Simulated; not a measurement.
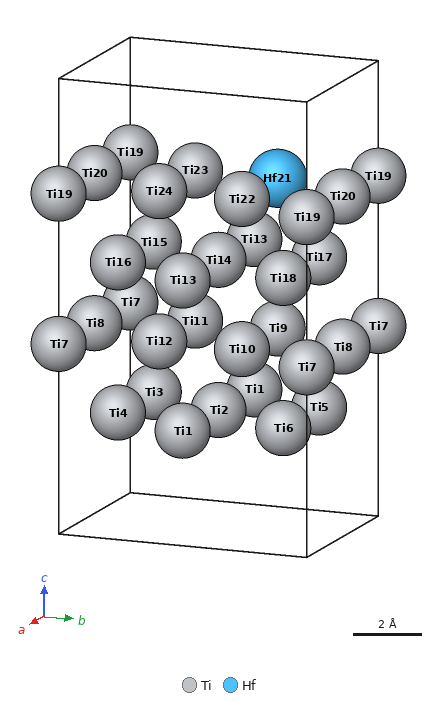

*The input geometry (spheres-only view of the cell of the calculation, with the vacuum cut short, seen slightly off an axis; atoms are numbered from 1 in the order of the input). An atom can appear more than once, as a periodic image.*

**Geometry relaxation of HfTi23 (part 1 of 3)**

HfTi23 (slab, 24 atoms in the cell), computed with DFT PBE, scalar-relativistic, plane waves, PAW, no spin polarisation.

The structure derives from a Materials Project entry. The input holds or restrains some coordinates. Forces given for the steps count only the free coordinates. It belongs to a series of runs on one base structure; here: Hf in place of Ti, atoms relaxed. Figures and captions count atoms from 1; the log counts them from 0 in places.

Input file:
```yaml
crystal:
  lattice:
    - [5.65248854, 0.0, 0.0]
    - [0.0, 7.91092526, 0.0]
    - [0.0, 0.0, 24.8510621143]
  atoms:
    - { symbol: Ti, position: [0.0, 0.5, 0.3621575592] }
    - { symbol: Ti, position: [0.5, 0.5, 0.3621575592] }
    - { symbol: Ti, position: [0.25, 0.16666667, 0.3621575592] }
    - { symbol: Ti, position: [0.75, 0.16666667, 0.3621575592] }
    - { symbol: Ti, position: [0.25, 0.83333333, 0.3621575592] }
    - { symbol: Ti, position: [0.75, 0.83333333, 0.3621575592] }
    - { symbol: Ti, position: [0.0, 0.0, 0.4540525197] }
    - { symbol: Ti, position: [0.5, 0.0, 0.4540525197] }
    - { symbol: Ti, position: [0.25, 0.66666667, 0.4540525197] }
    - { symbol: Ti, position: [0.75, 0.66666667, 0.4540525197] }
    - { symbol: Ti, position: [0.25, 0.33333333, 0.4540525197] }
    - { symbol: Ti, position: [0.75, 0.33333333, 0.4540525197] }
    - { symbol: Ti, position: [0.0, 0.5, 0.5459474803] }
    - { symbol: Ti, position: [0.5, 0.5, 0.5459474803] }
    - { symbol: Ti, position: [0.25, 0.16666667, 0.5459474803] }
    - { symbol: Ti, position: [0.75, 0.16666667, 0.5459474803] }
    - { symbol: Ti, position: [0.25, 0.83333333, 0.5459474803] }
    - { symbol: Ti, position: [0.75, 0.83333333, 0.5459474803] }
    - { symbol: Ti, position: [0.0, 0.0, 0.6378424408] }
    - { symbol: Ti, position: [0.5, 0.0, 0.6378424408] }
    - { symbol: Hf, position: [0.25, 0.66666667, 0.6378424408] }
    - { symbol: Ti, position: [0.75, 0.66666667, 0.6378424408] }
    - { symbol: Ti, position: [0.25, 0.33333333, 0.6378424408] }
    - { symbol: Ti, position: [0.75, 0.33333333, 0.6378424408] }
basis:
  ecutwfc: 420.0
  fft_grid_basis: typed
kpoints:
  mp_grid: { grid: [5, 4, 1] }
hamiltonian:
  xc: pbe
  pseudopotentials: { kind: paw }
scf:
  occupations: { method: gaussian, width: 0.1 }
output:
  forces: true
  eigenvalues: true
efield:
  axis: 3
  dipole_correction: true
  ramp_width: 0.04
relax:
  adjacent_minimum: "off"
  f_tol: 0.04
  max_steps: 40
  constraints: [{ sites: [0, 1, 2, 3, 4, 5, 6, 7, 8, 9, 10, 11] }]
```

Hardware: 4 threads of Intel Xeon @ 2.50GHz (Skylake/Cascade Lake), 189 GiB of memory available, shared host.

Run as:
```bash
dft run input.yaml --threads 4 --pin off --max-ram 8847MiB --backend cpu --events-out ev --progress --plain --runs-dir out
```

What the program printed:
```
Engine: dft, x86_64-unknown-linux-gnu
Pseudopotentials: kind: paw
Pseudopotential: Ti, paw, valence charge 12, recommended cutoff 420 eV (normal), Ti.paw
Pseudopotential: Hf, paw, valence charge 26, recommended cutoff 420 eV (normal), Hf.paw
Functional definition: PBE
  parameter kappa = 0.804
  parameter beta = 0.06672455060314922
  exchange = pbe_x(kappa = kappa, mu = beta*pi^2/3)
  correlation = pbe_c(beta = beta)
Crystal: 24 atoms, lattice volume = 1111.250 Å³
Basis set: ecut = 420 eV, 21715 PW (Γ), exchange–correlation on 80×108×360 points (8 copies of the dense FFT grid, shifted against one another)
Bands: 182, of which v1, the nominal top of the filled ones, is band 151 counted from 1 (150 counted from 0)
Symmetry: 2 space group operations
Space group: Pm (ITA 6), of the structure as read, at distance tolerance 1.0e-4 Å
k-points: 9 of 20 (time reversal used)
Non-local potential: Ti, projectors of the file, l = 0: 3, l = 1: 2, l = 2: 3, l = 3: 1
Non-local potential: Hf, projectors of the file, l = 0: 3, l = 1: 2, l = 2: 2, l = 3: 3
PAW form: soft (Blöchl's): semilocal exchange-correlation on the pseudo side does not see the compensation charge
PAW one-centre angular grid: Ti, 590 points (default); XC on 64 Gauss nodes
PAW one-centre angular grid: Hf, 590 points (default); XC on 64 Gauss nodes
Initial density: superposition of atomic densities (neutral atoms: chi_scale 0, normalization atom), corrected by the library's trained network
Initial wavefunctions: pseudopotential atomic-orbital guess
Functional: x = pbe(κ = 0.804, μ = 0.2195149727645171), c = pbe(β = 0.06672455060314922)
SCF iter   1: F=—  HF=-73202.023631 eV  |F-HF|=—  |Δ(HF+E_count)|=         —  Δρ=7.15e-3  dr2=1.73e0  ethr=1.77e-3  p=-0.018 e·Å  D=-2.96e-3 V/Å  ΔV_dip=0.07 eV  dr2_dipole=1.07e-1  V_vac-E_F(+/−)=4.28/4.21 eV  ⟨swp⟩=9.6  Hψ=7290  notcnv=0
efield: sawtooth ramp at fractional position 0.9800 (placed from the atoms, in the widest stretch of the axis that holds none; the zero of the levels goes with the place), width 0.0400; the density the first Hamiltonian is built on has a dipole p = -0.018 e·Å; the dipole correction subtracts the counter field D = -2.96e-3 V/Å, which shifts the + side's vacuum level by +0.07 eV against the − side's; the planar-averaged density in the ramp window peaks in size at 2.0e-5 e/Å³
preconditioner: auto → LDOS  [metal: Δε(μ)=0.011 eV  Ē_g=3.485 eV  σ=0.100 eV  W_gap=0.06  n_scr=190 (ndim 8)  ℏωp=11.7 eV  f_vac=0.555  D(μ)=37.44/eV (n_scr^D=288)  β→1.0]
SCF iter   2: F=—  HF=-73201.965654 eV  |F-HF|=—  |Δ(HF+E_count)|=   5.80e-2  Δρ=5.32e-3  dr2=8.00e-1  ethr=5.73e-4  p=-0.007 e·Å  D=-1.07e-3 V/Å  ΔV_dip=0.03 eV  dr2_dipole=4.50e-3  V_vac-E_F(+/−)=4.44/4.42 eV  ⟨swp⟩=2.0  Hψ=2471  notcnv=0  defer=98
SCF iter   3: F=—  HF=-73201.925591 eV  |F-HF|=—  |Δ(HF+E_count)|=   4.01e-2  Δρ=1.34e-3  dr2=4.18e-2  ethr=2.65e-4  p=-0.009 e·Å  D=-1.54e-3 V/Å  ΔV_dip=0.04 eV  dr2_dipole=1.56e-3  V_vac-E_F(+/−)=4.42/4.39 eV  ⟨swp⟩=2.0  Hψ=2098  notcnv=0  defer=98
SCF iter   4: F=—  HF=-73201.924257 eV  |F-HF|=—  |Δ(HF+E_count)|=   1.33e-3  Δρ=4.70e-4  dr2=4.64e-3  ethr=1.38e-5  p=-0.008 e·Å  D=-1.36e-3 V/Å  ΔV_dip=0.03 eV  dr2_dipole=9.73e-5  V_vac-E_F(+/−)=4.44/4.40 eV  ⟨swp⟩=2.9  Hψ=2095  notcnv=0  defer=98
SCF iter   5: F=—  HF=-73201.924306 eV  |F-HF|=—  |Δ(HF+E_count)|=   4.93e-5  Δρ=1.64e-4  dr2=3.58e-4  ethr=1.53e-6  p=-0.008 e·Å  D=-1.25e-3 V/Å  ΔV_dip=0.03 eV  dr2_dipole=8.37e-7  V_vac-E_F(+/−)=4.44/4.41 eV  ⟨swp⟩=2.2  Hψ=2109  notcnv=0  defer=84
SCF iter   6: F=—  HF=-73201.924441 eV  |F-HF|=—  |Δ(HF+E_count)|=   1.35e-4  Δρ=8.31e-5  dr2=9.25e-5  ethr=1.18e-7  p=-0.007 e·Å  D=-1.20e-3 V/Å  ΔV_dip=0.03 eV  dr2_dipole=2.75e-8  V_vac-E_F(+/−)=4.44/4.41 eV  ⟨swp⟩=2.8  Hψ=2811  notcnv=0  defer=84
SCF iter   7: F=-73201.924491 eV  HF=-73201.924491 eV  |F-HF|=5.57e-8  |Δ(HF+E_count)|=   4.94e-5  Δρ=2.64e-5  dr2=1.01e-5  ethr=1.32e-8  p=-0.007 e·Å  D=-1.16e-3 V/Å  ΔV_dip=0.03 eV  dr2_dipole=4.94e-7  V_vac-E_F(+/−)=4.44/4.41 eV  ⟨swp⟩=43.2  Hψ=8746  notcnv=0
SCF 1 converged in 7 iterations: F = -73201.924491 eV  dr2 = 1.01e-5
  greatest PAW one-centre occupation: 0.999 electrons in one spin orbital (limit 2), on the Ti atom at site 13 (counted from 0), in its partial waves of l = 0
relax step   1: F+E_penalty+E_count = -73201.92449088 eV  Δ(F+E_penalty+E_count) = +0.000e0 eV  max|allowed force component| = 5.431e-1 eV/Å  Δτ_max = 0.0000 Å  (7 SCF iters, dr2 threshold 4.00e-5 eV, accepted)
Initial density: handed on by an earlier stage of this run
Initial wavefunctions: those handed on with the density
SCF iter   1: F=—  HF=-73202.672055 eV  |F-HF|=—  |Δ(HF+E_count)|=         —  Δρ=1.28e-2  dr2=1.28e1  ethr=3.10e-3  p=-0.007 e·Å  D=-1.15e-3 V/Å  ΔV_dip=0.03 eV  dr2_dipole=1.86e0  V_vac-E_F(+/−)=4.46/4.43 eV  ⟨swp⟩=4.9  Hψ=3706  notcnv=0  defer=9
efield: sawtooth ramp at fractional position 0.9800 (handed on by an earlier solve), width 0.0400; the density the first Hamiltonian is built on has a dipole p = -0.007 e·Å; the dipole correction subtracts the counter field D = -1.15e-3 V/Å, which shifts the + side's vacuum level by +0.03 eV against the − side's; the planar-averaged density in the ramp window peaks in size at 2.4e-6 e/Å³
preconditioner: auto → LDOS  [metal: Δε(μ)=0.021 eV  Ē_g=3.496 eV  σ=0.100 eV  W_gap=0.12  n_scr=190 (ndim 8)  ℏωp=11.7 eV  f_vac=0.556  D(μ)=38.16/eV (n_scr^D=296)  β→1.0]
SCF iter   2: F=—  HF=-73202.402518 eV  |F-HF|=—  |Δ(HF+E_count)|=   2.70e-1  Δρ=8.73e-3  dr2=3.33e0  ethr=3.10e-3  p=0.029 e·Å  D=4.74e-3 V/Å  ΔV_dip=-0.12 eV  dr2_dipole=4.02e-3  V_vac-E_F(+/−)=4.29/4.41 eV  ⟨swp⟩=2.2  Hψ=2469  notcnv=0  defer=111
SCF iter   3: F=—  HF=-73202.191982 eV  |F-HF|=—  |Δ(HF+E_count)|=   2.11e-1  Δρ=2.13e-3  dr2=2.31e-1  ethr=1.10e-3  p=0.010 e·Å  D=1.70e-3 V/Å  ΔV_dip=-0.04 eV  dr2_dipole=2.29e-2  V_vac-E_F(+/−)=4.36/4.41 eV  ⟨swp⟩=3.1  Hψ=2150  notcnv=0  defer=112
SCF iter   4: F=—  HF=-73202.177742 eV  |F-HF|=—  |Δ(HF+E_count)|=   1.42e-2  Δρ=6.23e-4  dr2=1.78e-2  ethr=7.65e-5  p=0.013 e·Å  D=2.04e-3 V/Å  ΔV_dip=-0.05 eV  dr2_dipole=3.75e-3  V_vac-E_F(+/−)=4.35/4.40 eV  ⟨swp⟩=2.6  Hψ=2283  notcnv=0  defer=112
SCF iter   5: F=—  HF=-73202.178332 eV  |F-HF|=—  |Δ(HF+E_count)|=   5.90e-4  Δρ=2.85e-4  dr2=2.67e-3  ethr=5.90e-6  p=0.014 e·Å  D=2.20e-3 V/Å  ΔV_dip=-0.05 eV  dr2_dipole=2.34e-4  V_vac-E_F(+/−)=4.34/4.39 eV  ⟨swp⟩=2.0  Hψ=2137  notcnv=0  defer=112
SCF iter   6: F=—  HF=-73202.178264 eV  |F-HF|=—  |Δ(HF+E_count)|=   6.73e-5  Δρ=1.24e-4  dr2=3.99e-4  ethr=8.85e-7  p=0.014 e·Å  D=2.20e-3 V/Å  ΔV_dip=-0.05 eV  dr2_dipole=2.49e-5  V_vac-E_F(+/−)=4.34/4.39 eV  ⟨swp⟩=2.0  Hψ=2906  notcnv=0  defer=112
SCF iter   7: F=—  HF=-73202.178368 eV  |F-HF|=—  |Δ(HF+E_count)|=   1.03e-4  Δρ=6.33e-5  dr2=1.50e-4  ethr=1.32e-7  p=0.014 e·Å  D=2.24e-3 V/Å  ΔV_dip=-0.06 eV  dr2_dipole=1.17e-5  V_vac-E_F(+/−)=4.33/4.39 eV  ⟨swp⟩=2.2  Hψ=2924  notcnv=0  defer=112
SCF iter   8: F=-73202.178366 eV  HF=-73202.178364 eV  |F-HF|=2.03e-6  |Δ(HF+E_count)|=   3.85e-6  Δρ=1.85e-5  dr2=6.23e-6  ethr=6.10e-9  p=0.014 e·Å  D=2.25e-3 V/Å  ΔV_dip=-0.06 eV  dr2_dipole=5.62e-8  V_vac-E_F(+/−)=4.33/4.39 eV  ⟨swp⟩=18.4  Hψ=9174  notcnv=0
SCF 2 converged in 8 iterations: F = -73202.178366 eV  dr2 = 6.23e-6
  greatest PAW one-centre occupation: 0.999 electrons in one spin orbital (limit 2), on the Ti atom at site 7 (counted from 0), in its partial waves of l = 0
relax step   2: F+E_penalty+E_count = -73202.17836581 eV  Δ(F+E_penalty+E_count) = -2.539e-1 eV  max|allowed force component| = 2.496e-1 eV/Å  Δτ_max = 0.1919 Å  (8 SCF iters, dr2 threshold 1.84e-5 eV, accepted)
[... from here on the SCF iterations and repeated set-up lines of each step are left out, up to the last step ...]
SCF 3 converged in 8 iterations: F = -73202.226867 eV  dr2 = 1.56e-6
relax step   3: F+E_penalty+E_count = -73202.22686699 eV  Δ(F+E_penalty+E_count) = -4.850e-2 eV  max|allowed force component| = 1.218e-1 eV/Å  Δτ_max = 0.1160 Å  (8 SCF iters, dr2 threshold 3.89e-6 eV, accepted)
SCF 4 converged in 8 iterations: F = -73202.253096 eV  dr2 = 8.94e-7
relax step   4: F+E_penalty+E_count = -73202.25309563 eV  Δ(F+E_penalty+E_count) = -2.623e-2 eV  max|allowed force component| = 1.800e-1 eV/Å  Δτ_max = 0.1181 Å  (8 SCF iters, dr2 threshold 3.13e-6 eV, accepted)
SCF 5 converged in 7 iterations: F = -73202.255681 eV  dr2 = 3.66e-6
relax step   5: F+E_penalty+E_count = -73202.25568100 eV  Δ(F+E_penalty+E_count) = -2.585e-3 eV  max|allowed force component| = 2.814e-1 eV/Å  Δτ_max = 0.1964 Å  (7 SCF iters, dr2 threshold 7.71e-6 eV, accepted)
SCF 6 converged in 6 iterations: F = -73202.276513 eV  dr2 = 5.87e-5
relax step   6: F+E_penalty+E_count = -73202.27651330 eV  Δ(F+E_penalty+E_count) = -2.083e-2 eV  max|allowed force component| = 1.359e-1 eV/Å  Δτ_max = 0.1204 Å  (6 SCF iters, dr2 threshold 7.92e-5 eV, accepted)
SCF 7 converged in 8 iterations: F = -73202.277347 eV  dr2 = 2.83e-6
relax step   7: F+E_penalty+E_count = -73202.27734731 eV  Δ(F+E_penalty+E_count) = -8.340e-4 eV  max|allowed force component| = 1.835e-1 eV/Å  Δτ_max = 0.1333 Å  (8 SCF iters, dr2 threshold 4.31e-6 eV, accepted)
SCF 8 converged in 7 iterations: F = -73202.285640 eV  dr2 = 3.45e-6
relax step   8: F+E_penalty+E_count = -73202.28564003 eV  Δ(F+E_penalty+E_count) = -8.293e-3 eV  max|allowed force component| = 6.069e-2 eV/Å  Δτ_max = 0.0709 Å  (7 SCF iters, dr2 threshold 7.86e-6 eV, accepted)
SCF 9 converged in 8 iterations: F = -73202.285774 eV  dr2 = 2.44e-8
relax step   9: F+E_penalty+E_count = -73202.28577436 eV  Δ(F+E_penalty+E_count) = -1.343e-4 eV  max|allowed force component| = 5.814e-2 eV/Å  Δτ_max = 0.0362 Å  (8 SCF iters, accepted)
SCF iter   1: F=—  HF=-73202.287359 eV  |F-HF|=—  |Δ(HF+E_count)|=         —  Δρ=5.35e-4  dr2=1.06e-2  ethr=1.57e-5  p=0.061 e·Å  D=9.97e-3 V/Å  ΔV_dip=-0.25 eV  dr2_dipole=1.77e-6  V_vac-E_F(+/−)=4.14/4.39 eV  ⟨swp⟩=2.0  Hψ=2466  notcnv=0  defer=9
efield: sawtooth ramp at fractional position 0.9800 (handed on by an earlier solve), width 0.0400; the density the first Hamiltonian is built on has a dipole p = 0.061 e·Å; the dipole correction subtracts the counter field D = 9.97e-3 V/Å, which shifts the + side's vacuum level by -0.25 eV against the − side's; the planar-averaged density in the ramp window peaks in size at 4.0e-6 e/Å³
preconditioner: auto → LDOS  [metal: Δε(μ)=0.005 eV  Ē_g=3.544 eV  σ=0.100 eV  W_gap=0.03  n_scr=190 (ndim 8)  ℏωp=11.7 eV  f_vac=0.553  D(μ)=33.69/eV (n_scr^D=226)  β→1.0]
SCF iter   2: F=—  HF=-73202.286784 eV  |F-HF|=—  |Δ(HF+E_count)|=   5.75e-4  Δρ=3.89e-4  dr2=4.15e-3  ethr=3.51e-6  p=0.061 e·Å  D=1.00e-2 V/Å  ΔV_dip=-0.25 eV  dr2_dipole=1.93e-5  V_vac-E_F(+/−)=4.14/4.39 eV  ⟨swp⟩=2.0  Hψ=2414  notcnv=0  defer=9
SCF iter   3: F=—  HF=-73202.286645 eV  |F-HF|=—  |Δ(HF+E_count)|=   1.39e-4  Δρ=1.18e-4  dr2=4.07e-4  ethr=1.37e-6  p=0.061 e·Å  D=9.96e-3 V/Å  ΔV_dip=-0.25 eV  dr2_dipole=3.06e-7  V_vac-E_F(+/−)=4.14/4.39 eV  ⟨swp⟩=2.0  Hψ=2058  notcnv=0  defer=9
SCF iter   4: F=—  HF=-73202.286645 eV  |F-HF|=—  |Δ(HF+E_count)|=   3.91e-7  Δρ=2.63e-5  dr2=1.35e-5  ethr=1.35e-7  p=0.061 e·Å  D=9.95e-3 V/Å  ΔV_dip=-0.25 eV  dr2_dipole=1.08e-9  V_vac-E_F(+/−)=4.14/4.39 eV  ⟨swp⟩=3.0  Hψ=1995  notcnv=0  defer=9
SCF iter   5: F=—  HF=-73202.286505 eV  |F-HF|=—  |Δ(HF+E_count)|=   1.41e-4  Δρ=1.49e-5  dr2=5.18e-6  ethr=4.48e-9  p=0.061 e·Å  D=9.95e-3 V/Å  ΔV_dip=-0.25 eV  dr2_dipole=6.09e-8  V_vac-E_F(+/−)=4.14/4.39 eV  ⟨swp⟩=2.9  Hψ=2137  notcnv=0  defer=9
SCF iter   6: F=—  HF=-73202.286505 eV  |F-HF|=—  |Δ(HF+E_count)|=   5.08e-7  Δρ=4.75e-6  dr2=5.41e-7  ethr=1.72e-9  p=0.061 e·Å  D=9.94e-3 V/Å  ΔV_dip=-0.25 eV  dr2_dipole=9.03e-9  V_vac-E_F(+/−)=4.14/4.39 eV  ⟨swp⟩=2.0  Hψ=1923  notcnv=0  defer=9
SCF iter   7: F=-73202.286506 eV  HF=-73202.286505 eV  |F-HF|=2.37e-8  |Δ(HF+E_count)|=   2.86e-7  Δρ=1.60e-6  dr2=5.28e-8  ethr=3.31e-11  p=0.061 e·Å  D=9.94e-3 V/Å  ΔV_dip=-0.25 eV  dr2_dipole=1.95e-9  V_vac-E_F(+/−)=4.14/4.39 eV  ⟨swp⟩=12.3  Hψ=6723  notcnv=0
SCF 10 converged in 7 iterations: F = -73202.286506 eV  dr2 = 5.28e-8
relax step  10: F+E_penalty+E_count = -73202.28650551 eV  Δ(F+E_penalty+E_count) = -7.311e-4 eV  max|allowed force component| = 7.083e-3 eV/Å  Δτ_max = 0.0104 Å  (7 SCF iters, accepted)
```

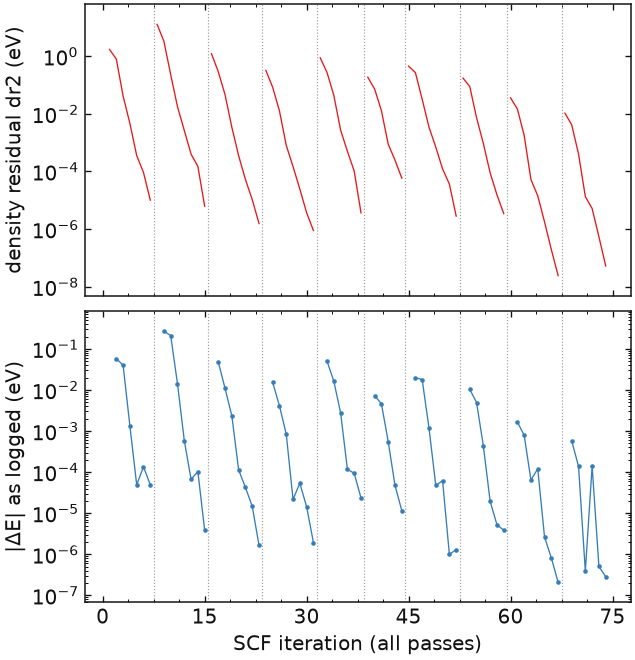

*Convergence of the self-consistent field: density residual dr2 and size of the energy change against the SCF iteration. The dotted lines part the SCF passes of the relaxation: geometry steps, rejected trials and re-solves on a re-selected basis.*

The 10 passes take 6 to 8 iterations each, 74 in all.

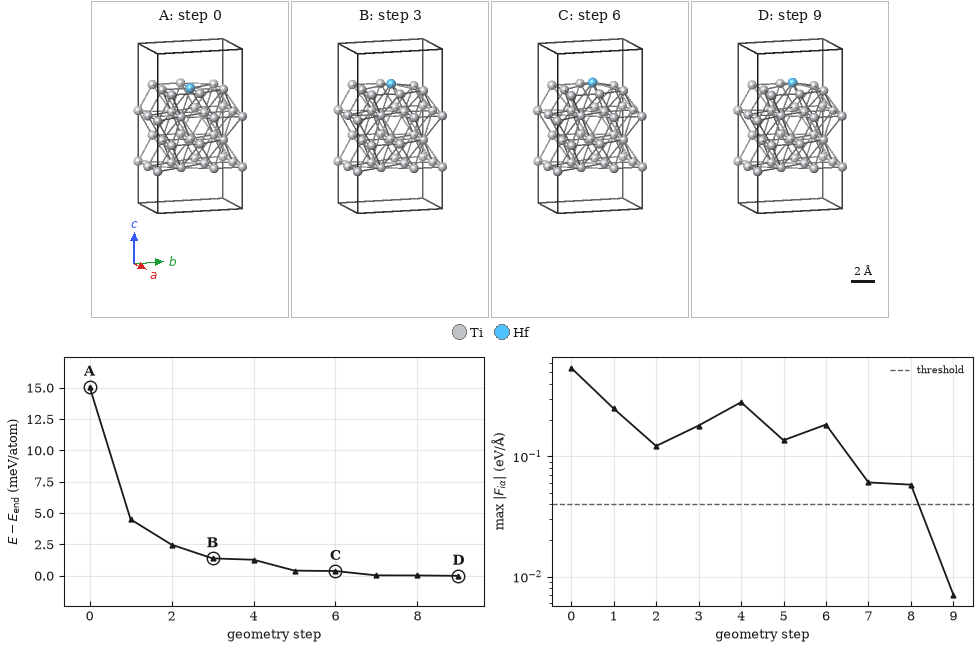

*Frames of the restrained relaxation (ball-and-stick view of the cell of the calculation, with the vacuum cut short (origin shifted), seen slightly off an axis) above the curves, on which the letters mark them (the first geometry is step 0 here and step 1 in the log).*
